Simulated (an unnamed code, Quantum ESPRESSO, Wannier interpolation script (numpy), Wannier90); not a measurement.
**Sn: spin Hall conductivity from Wannier functions**

How well does Sn turn a charge current into a spin current?

Program: the unnamed code. Level of theory: PBE, plane waves, spinors with spin–orbit coupling; Wannier interpolation. Results are calculated unless marked as measured.

The database entry behind the starting cell differs from later determinations by our own check (about 0.3 % short, nanocrystals), so it need not match the best structure at ambient conditions.

### 1. The structure

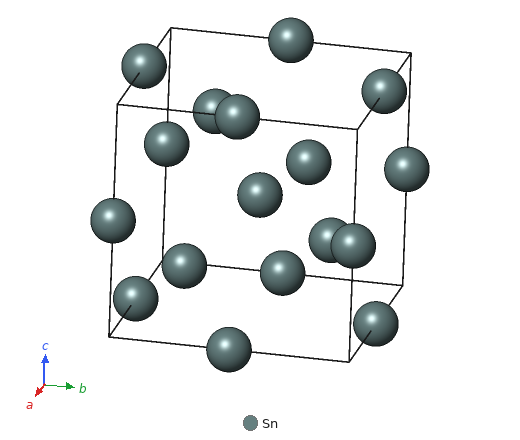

The starting structure, seen slightly off an axis (tin teal). This picture shows the conventional cell, with its axes. Some periodic images of atoms are drawn too.

The cell is taken from the Crystallography Open Database. This is not the structure that the element takes at ambient conditions.

### 2. SCF on spinors

Without spin–orbit coupling the spin Hall conductivity of a non-magnetic crystal vanishes, so the run uses two-component states. It also sets the energy scale for the windows of the Wannier step. A path through the zone is solved too, as a test for the model.

input.yaml reads:

```yaml
crystal:
  lattice:
    - [0.0, 3.2333428, 3.2333428]
    - [3.2333428, 0.0, 3.2333428]
    - [3.2333428, 3.2333428, 0.0]
  atoms:
    - { symbol: Sn, position: [0.0, 0.0, 0.0] }
    - { symbol: Sn, position: [0.25, 0.25, 0.25] }
kpoints:
  mp_grid: { grid: [6, 6, 6] }
  band_path:
    path:
      - [0.0, 0.0, 0.0]
      - [0.5, 0.0, 0.5]
      - [0.625, 0.25, 0.625]
      - [0.375, 0.375, 0.75]
      - [0.0, 0.0, 0.0]
      - [0.5, 0.5, 0.5]
    npoints: 15
scf:
  occupations: { method: fermi_dirac, width: 0.05 }
  n_extra_bands: 10
  max_iter: 120
hamiltonian:
  xc: pbe
magnetization:
  noncollinear: true
  spin_orbit: true
output:
  write_bands: true
  eigenvalues: true
checkpoint:
  write: ck
basis:
  ecutrho_ratio: 12
```

Run with:

```bash
$ dft run input.yaml --threads 2 --pin off --max-ram 6144MiB --backend cpu --events-out ev --progress --plain --runs-dir out
```

Numbers of over 12 decimals in the logs are rounded to 6 here.

What it wrote:

```text
scf.n_extra_bands = 10 over 28 filled bands (N_el = 28.0): the run solves 38 bands
Engine: dft, x86_64-unknown-linux-gnu
Pseudopotentials: kind: paw_fr
Pseudopotential: Sn, paw_fr, valence charge 14, recommended cutoff 420 eV (normal), Sn.paw#standard-fr
Functional definition: PBE
  parameter kappa = 0.804
  parameter beta = 0.066725
  exchange = pbe_x(kappa = kappa, mu = beta*pi^2/3)
  correlation = pbe_c(beta = beta)
non-collinear run that drives no moment, with spin-orbit: no starting moment large enough to seed its density (crystal.atoms[].spin), no starting occupations that ask for one, no magnetisation constraint and no magnetic field, so the semilocal B_xc is pinned to zero
Crystal: 2 atoms, lattice volume = 67.606 Å³
Basis set: ecut = 420 eV, 1363 PW (Γ)
Bands: 38, of which v1, the nominal top of the filled ones, is band 28 counted from 1 (27 counted from 0)
Symmetry: 48 space group operations + 48 with time reversal
Magnetic group: BNS 227.129 (UNI 1631), of the structure as read, at distance tolerance 4.1e-5 Å
k-points: 16 of 216
Projection manifold: j_resolved (fully-relativistic pseudo-atomic orbitals)
Non-local potential: Sn, projectors of the file, l = 0: 2, l = 1: 4, l = 2: 4, l = 3: 4
PAW form: soft (Blöchl's): semilocal exchange-correlation on the pseudo side does not see the compensation charge
PAW one-centre angular grid: Sn, 590 points (default); XC on 64 Gauss nodes
Initial density: superposition of atomic densities (chi_scale 0.1, normalization cell)
Initial wavefunctions: pseudopotential atomic-orbital guess
Functional: x = pbe(κ = 0.804, μ = 0.219515), c = pbe(β = 0.066725)
SCF iter   1: F=—  HF=-12052.659883 eV  |F-HF|=—  |Δ(HF+E_count)|=         —  Δρ=2.28e-2  dr2=3.41e-1  dr2_m=0.00e0 (ungated)  ethr=3.10e-3  |M|=0.00e0 ∫|m|=0.00e0 μB  |m|>n=0.0e0 m-floor=0.0e0 τ_xc=0.0e0  β_m=0.30  ⟨swp⟩=9.0  Hψ=1677  notcnv=0  defer=6
preconditioner: auto → none  [insulator: Δε(μ)=0.179 eV  Ē_g=20.834 eV  σ=0.050 eV  W_gap=0.62  n_scr=14 (ndim 8)  ℏωp=23.9 eV  f_vac=0.004  D(μ)=0.26/eV (n_scr^D=0)  ε∞_Penn≈2.3]
SCF iter   2: F=—  HF=-12052.638988 eV  |F-HF|=—  |Δ(HF+E_count)|=   2.09e-2  Δρ=1.58e-2  dr2=1.57e-1  dr2_m=0.00e0 (ungated)  ethr=1.22e-3  |M|=0.00e0 ∫|m|=0.00e0 μB  |m|>n=0.0e0 m-floor=0.0e0 τ_xc=0.0e0  β_m=0.62  ⟨swp⟩=1.4  Hψ=377  notcnv=0  defer=24
SCF iter   3: F=—  HF=-12052.633057 eV  |F-HF|=—  |Δ(HF+E_count)|=   5.93e-3  Δρ=2.40e-3  dr2=1.90e-3  dr2_m=0.00e0 (ungated)  ethr=5.60e-4  |M|=0.00e0 ∫|m|=0.00e0 μB  |m|>n=0.0e0 m-floor=0.0e0 τ_xc=0.0e0  β_m=0.81  ⟨swp⟩=3.0  Hψ=565  notcnv=0  defer=42
SCF iter   4: F=—  HF=-12052.632676 eV  |F-HF|=—  |Δ(HF+E_count)|=   3.80e-4  Δρ=7.66e-4  dr2=3.87e-4  dr2_m=0.00e0 (ungated)  ethr=6.79e-6  |M|=0.00e0 ∫|m|=0.00e0 μB  |m|>n=0.0e0 m-floor=0.0e0 τ_xc=0.0e0  β_m=0.71  ⟨swp⟩=2.0  Hψ=557  notcnv=0  defer=42
SCF iter   5: F=—  HF=-12052.632426 eV  |F-HF|=—  |Δ(HF+E_count)|=   2.51e-4  Δρ=1.43e-4  dr2=1.22e-5  dr2_m=0.00e0 (ungated)  ethr=1.38e-6  |M|=0.00e0 ∫|m|=0.00e0 μB  |m|>n=0.0e0 m-floor=0.0e0 τ_xc=0.0e0  β_m=0.77  ⟨swp⟩=2.0  Hψ=507  notcnv=0  defer=42
SCF iter   6: F=—  HF=-12052.632391 eV  |F-HF|=—  |Δ(HF+E_count)|=   3.47e-5  Δρ=9.61e-6  dr2=7.55e-8  dr2_m=0.00e0 (ungated)  ethr=3.57e-10  |M|=0.00e0 ∫|m|=0.00e0 μB  |m|>n=0.0e0 m-floor=0.0e0 τ_xc=0.0e0  β_m=0.88  ⟨swp⟩=8.6  Hψ=1381  notcnv=0
SCF iter   7: F=-12052.632391 eV  HF=-12052.632391 eV  |F-HF|=4.00e-11  |Δ(HF+E_count)|=   1.87e-7  Δρ=5.70e-7  dr2=2.87e-10  dr2_m=0.00e0 (ungated)  ethr=2.70e-10  |M|=0.00e0 ∫|m|=0.00e0 μB  |m|>n=0.0e0 m-floor=0.0e0 τ_xc=0.0e0  ⟨swp⟩=2.0  Hψ=822  notcnv=0
SCF 1 converged in 7 iterations: F = -12052.632391 eV  dr2 = 2.87e-10
  greatest PAW one-centre occupation: 0.990 electrons in one spin orbital (limit 2), on the Sn atom at site 1 (counted from 0), in its partial waves of l = 2
NSCF: frozen V_eff on 76 k-points
SCF converged after 7 iterations
Magnetization: |M| = 0.0000 μB,  M = (+0.0000, +0.0000, +0.0000) μB
Absolute magnetization: 0.0000 μB (∫|m|)
  site 0: m = (+0.0000, +0.0000, +0.0000) μB, |m| = 0.0000 μB  (R = 1.16 Å)
  site 1: m = (+0.0000, +0.0000, +0.0000) μB, |m| = 0.0000 μB  (R = 1.16 Å)
Free energy (F): -12052.632391 eV
Harris-Foulkes:  -12052.632391 eV  (|F-HF|=4.00e-11)
Internal energy: -12052.630025 eV  (E = F + TS)
E sigma→0 (E₀):  -12052.631208 eV
Entropy (-TS):   -0.002366 eV (-1.183 meV/atom)
Fermi energy:    7.951807 eV
--- Per-component energies (eV) ---
  E_band       = -244.116859
  E_kinetic    = 375.696077
  E_local      = -2288.562829  (includes V_loc(G=0)·N_el)
  E_nonlocal   = -63.421457
  E_hartree    = 1320.109506
  E_xc         = -764.836117
  E_vxc        = -191.531658  (∫ρ·V_xc dr)
  E_paw        = -8280.592527  (= ΣΔE_a)
  E_vpaw       = -716.517038  (= ΣTr[D̂ρ^β])
  E_aug_tail   = -0.000000  (compensation charges beyond the density's cutoff)
  E_ewald      = -2351.022677
  E_smearing   = -0.002366  (= −TS)
  E_closure    = -0.000000  (closes the sum)
  Σ components = -12052.632391   (vs F -12052.632391, Δ=0.00e0)
--- Band table (eV; the first three rows and the last of 16) ---
  k-point 0: bands = [... 24 lower, 7.5932, 7.5932, 8.2763, 8.2763, 8.2763, 8.2763, 9.8064, 9.8064, ... 6 higher]
  k-point 1: bands = [... 24 lower, 7.3675, 7.3675, 7.8149, 7.8149, 8.5445, 8.5445, 10.5470, 10.5470, ... 6 higher]
  k-point 2: bands = [... 24 lower, 6.8132, 6.8132, 7.2491, 7.2491, 8.1550, 8.1550, 11.0564, 11.0564, ... 6 higher]
  k-point 15: bands = [... 24 lower, 4.9172, 4.9172, 5.0806, 5.0806, 10.1844, 10.1844, 10.3407, 10.3407, ... 6 higher]
```

It took 17 s on 2 threads of Intel Xeon at 2.70GHz, shared host; peak memory 0.64 GiB; 34 s of CPU time.

This step gave:

| Property | Result |
| --- | --- |
| Fermi energy | 7.952 eV |

The run, held to time reversal, converged; its Fermi energy lies at 7.95 eV on this program's zero.

### 3. Wannier functions

The dense sums are done on a tight-binding model made from this coarse mesh. The frozen window covers the Fermi energy, where the model has to be best; the outer window reaches high to give the trial orbitals states to project on.

Trial orbitals: Sn 5s and Sn 5p (16 spinor functions). The windows are counted from the Fermi energy of the run before: outer to 12.8 eV above it, frozen to 2.0 eV.

input.yaml, the sections that differ from step 2:

```yaml
kpoints:
  mp_grid: { grid: [6, 6, 6] }
checkpoint:
  read: ck
output:
  wannier:
    kmesh: [4, 4, 4]
    projections: [{ species: Sn, l: s, shell: 5 }, { species: Sn, l: p, shell: 5 }]
    seedname: w
    disentanglement: { window: [-2.85, 20.72], frozen_window: [-2.85, 9.93] }
# crystal, scf, hamiltonian, magnetization, basis: as in step 2
```

What it wrote:

```text
[...]
Crystal: 2 atoms, lattice volume = 67.606 Å³
Basis set: ecut = 420 eV, 1363 PW (Γ)
Bands: 38, of which v1, the nominal top of the filled ones, is band 28 counted from 1 (27 counted from 0)
Symmetry: 48 space group operations + 48 with time reversal
[...]
k-points: 16 of 216
Projection manifold: j_resolved (fully-relativistic pseudo-atomic orbitals)
[...]
Stability of the state it starts from, as read at its close in the noncollinear treatment: not read negative (Ritz values of 1 − χ₀K, real part plus size of imaginary part, from 0.81 to 0.96, by its mixing steps under the symmetry group of the SCF that read it)
[...]
iter 1 solved again at ethr=7.22e-7 eV; its pass at ethr=3.10e-3 eV (dr2=2.02e-4 eV) is discarded
SCF iter   1: F=—  HF=-12052.632423 eV  |F-HF|=—  |Δ(HF+E_count)|=         —  Δρ=1.17e-6  dr2=7.52e-10  dr2_m=0.00e0 (ungated)  ethr=7.22e-7  |M|=0.00e0 ∫|m|=0.00e0 μB  |m|>n=0.0e0 m-floor=0.0e0 τ_xc=0.0e0  β_m=0.30  ⟨swp⟩=3.0  Hψ=2414  notcnv=0
eigensolver tolerance schedule: the retry pair's looser diagonalisation over-reported the residual by 268954.22 of it (diagonalisation noise at an unbounded share of the residual, at the tolerance the schedule requests for it); recorded, not acted on — ethr = c·dr2/N_el stays at c = 1.0e-1
[...]
SCF iter   2: F=—  HF=-12052.632391 eV  |F-HF|=—  |Δ(HF+E_count)|=   3.22e-5  Δρ=6.07e-7  dr2=1.23e-10  dr2_m=0.00e0 (ungated)  ethr=2.68e-12  |M|=0.00e0 ∫|m|=0.00e0 μB  |m|>n=0.0e0 m-floor=0.0e0 τ_xc=0.0e0  β_m=0.28  ⟨swp⟩=8.1  Hψ=1265  notcnv=0
SCF iter   3: F=-12052.632391 eV  HF=-12052.632391 eV  |F-HF|=3.64e-11  |Δ(HF+E_count)|=  2.18e-11  Δρ=4.23e-7  dr2=6.26e-11  dr2_m=0.00e0 (ungated)  ethr=1.00e-12  |M|=0.00e0 ∫|m|=0.00e0 μB  |m|>n=0.0e0 m-floor=0.0e0 τ_xc=0.0e0  ⟨swp⟩=1.0  Hψ=677  notcnv=0
SCF 1 converged in 3 iterations: F = -12052.632391 eV  dr2 = 6.26e-11
[...]
NSCF: frozen V_eff on 11 k-points
WARN: eigensolver did not converge in 2 slots of this pass, the one above among them; of largest residual over every band (k=2): 2 band(s) unlocked (lowest unlocked band 36, counted from 0; max residual 1.40e-4 eV among the unlocked bands, 1.40e-4 eV over every band); of lowest unlocked band (k=2): band 36
the Wannier pass solved 11 of the 64 points of its mesh, and has the states at the others by symmetry: states obtained by the crystal's operations at points that were solved too leave a residual of 1.71e-13 eV (read by the count's bands and the next), within 6.67e-6 eV
[...]
SCF converged after 3 iterations
Magnetization: |M| = 0.0000 μB,  M = (+0.0000, +0.0000, +0.0000) μB
Absolute magnetization: 0.0000 μB (∫|m|)
  site 0: m = (+0.0000, +0.0000, +0.0000) μB, |m| = 0.0000 μB  (R = 1.16 Å)
  site 1: m = (+0.0000, +0.0000, +0.0000) μB, |m| = 0.0000 μB  (R = 1.16 Å)
Free energy (F): -12052.632391 eV
[...]
Internal energy: -12052.630025 eV  (E = F + TS)
E sigma→0 (E₀):  -12052.631208 eV
Entropy (-TS):   -0.002366 eV (-1.183 meV/atom)
Fermi energy:    7.951801 eV
[...]
--- Band table (eV; the first three rows and the last of 16) ---
  k-point 0: bands = [... 24 lower, 7.5932, 7.5932, 8.2763, 8.2763, 8.2763, 8.2763, 9.8063, 9.8063, ... 6 higher]
  k-point 1: bands = [... 24 lower, 7.3675, 7.3675, 7.8149, 7.8149, 8.5445, 8.5445, 10.5469, 10.5469, ... 6 higher]
  k-point 2: bands = [... 24 lower, 6.8132, 6.8132, 7.2491, 7.2491, 8.1550, 8.1550, 11.0564, 11.0564, ... 6 higher]
  k-point 15: bands = [... 24 lower, 4.9172, 4.9172, 5.0806, 5.0806, 10.1844, 10.1844, 10.3407, 10.3407, ... 6 higher]
```

Wall time 27 s (2 threads); peak memory 0.65 GiB.

The run warns that some states missed the solver's threshold; the test on the path below shows whether that reached the model.

The run wrote the overlaps, projections and energies for the next step.

### 4. Sums over the zone

The spin Berry curvature peaks sharply where spin–orbit coupling splits states near the Fermi energy, so the sum is repeated on finer meshes, and a temperature smooths the occupation step.

A script picks the subspace from the projections, lowers the spread by a short descent, and takes spin and orbital operators from the orthonormalised projections. Pairs of states closer than 0.02 eV are damped in the spin and orbital sums (the key broadening serves the optics alone). Meshes are rounded to multiples of the Wannier mesh, and the results are averaged over the point group, which imposes its zeros and equalities. The tops of the windows are set anew from the energies on the Wannier mesh. 

berry.in reads:

```
seed = w
model = projections
fermi_energy = 7.95181
temperature = 300
threads = 2
electrons = 8
meshes = 28 28 28  56 56 56  84 84 84
reduce_mesh = true
outer_window = -2.85 18.86
frozen_window = -2.85 10.18
subspace_iterations = 15
spread_steps = 150
start = atomic
broadening = 0.1
bands_file = bands.tsv
path = 0 0 0  0.5 0 0.5  0.625 0.25 0.625  0.375 0.375 0.75  0 0 0  0.5 0.5 0.5
check_window = 1.5
```

Run with:

```bash
$ python berry.py berry.in
```

What it wrote:

```text
Wannier interpolation of Berry-phase quantities

 bands 50, functions 16, k-points 64 (4 4 4), neighbours 8
 states in the outer window: 24 to 28; frozen: 8 to 12
 subspace: Omega_I = 28.7950 A^2 after 15 iterations; least singular value of the projections 3.38e-01; spread descent 13 steps; share on the trial orbitals 0.9828
 total spread 43.0904 A^2
   n      centre (A)                     spread (A^2)
   1    0.0000    0.0000    0.0000     1.7956
   2    0.0000    0.0000    0.0000     1.7956
   3    1.6167    1.6167    1.6167     1.7956
   4    1.6167    1.6167    1.6167     1.7956
   5    0.0000    0.0000    0.0000     2.9924
   6    0.0000    0.0000    0.0000     2.9924
[...]
sums are averaged over 96 operations of the point group (48 with time reversal)
 Fermi level of the model for 8 electrons at 300 K: 8.1130 eV (+161 meV from the typed one)

 bands on the path within 1.5 eV of the Fermi level: miss against the run's own, r.m.s. 62.8 meV, largest 256 meV (570 levels)
 model ready after 5 s

 anomalous Hall conductivity at the Fermi level (S/cm)
   mesh            T = 0: yz          zx          xy    |  T: yz          zx          xy       seconds   points summed
   28   28   28          0.0         0.0         0.0  |         0.0         0.0         0.0      10.1     21952
   56   56   56          0.0         0.0         0.0  |         0.0         0.0         0.0       4.6      6656
   84   84   84          0.0         0.0         0.0  |         0.0         0.0         0.0       7.8     18304
 mesh 28 28 28: spin Hall z:xy x:yz y:zx      77.2      77.2      77.2; orbital   -1126.9   -1126.9   -1126.9; Nernst   0.000   0.000   0.000
 mesh 56 56 56: spin Hall z:xy x:yz y:zx      76.6      76.6      76.6; orbital   -1128.4   -1128.4   -1128.4; Nernst   0.000   0.000   0.000
 mesh 84 84 84: spin Hall z:xy x:yz y:zx      76.8      76.8      76.8; orbital   -1128.1   -1128.1   -1128.1; Nernst   0.000   0.000   0.000
 largest part removed by the averaging on the shifted mesh 28 28 28 (noise of model and mesh): ahc 0, shc 0, ohc 2

 at the Fermi level, T = 300 K: states below 8.000, density of states 0.090 /eV a cell
[...]
plasma energies xx yy zz (eV):    1.134    1.134    1.134
[...]
spin Hall conductivity ((hbar/e) S/cm); rows current, columns field
   x         0.0        0.0        0.0
             0.0        0.0       76.8
             0.0      -76.8        0.0
   y         0.0        0.0      -76.8
             0.0        0.0        0.0
            76.8        0.0        0.0
   z         0.0       76.8        0.0
           -76.8        0.0        0.0
             0.0        0.0        0.0
 orbital (atom-centred) Hall conductivity ((hbar/e) S/cm); rows current, columns field
   x         0.0        0.0        0.0
             0.0        0.0    -1128.1
             0.0     1128.1        0.0
   y         0.0        0.0     1128.1
             0.0        0.0        0.0
         -1128.1        0.0        0.0
   z         0.0    -1128.1        0.0
          1128.1        0.0        0.0
             0.0        0.0        0.0
[...]
done after 27 s
```

Elapsed: 28 s, on 2 threads; peak memory 0.15 GiB; 50 s of CPU time.

The model misses the run's bands near the Fermi energy by more than 50 meV r.m.s. or 400 meV, so its sums are not taken as properties.

Numbers from this step:

```
least singular value of the projections            : 0.3383
miss along the path near the Fermi energy, r.m.s.  : 0.06282 eV
miss along the path near the Fermi energy, largest : 0.2558 eV
```

(Part 1 of 2 ends here.)

[Logs and program files are shortened in this print: banners, set-up blocks, solver, clock and traceback lines can be left out without a mark of their own.]

[Logs are printed without paths, hosts, clocks, repeated set-up lines and the standing remarks that a program may print on its own settings, such as how far it seeks lower states.]

[Hosts, paths, dates, database ids (printed as entryN), source tags and the programs' standing remarks are cut or masked in the printed files.]

[Where a cell is said to come from a database of computed structures, the database is the Materials Project.]

[Lattice constants of own cells that a recipe calls measured were typed without a cited source.]

[This study's Quantum ESPRESSO runs used version 7.5.]
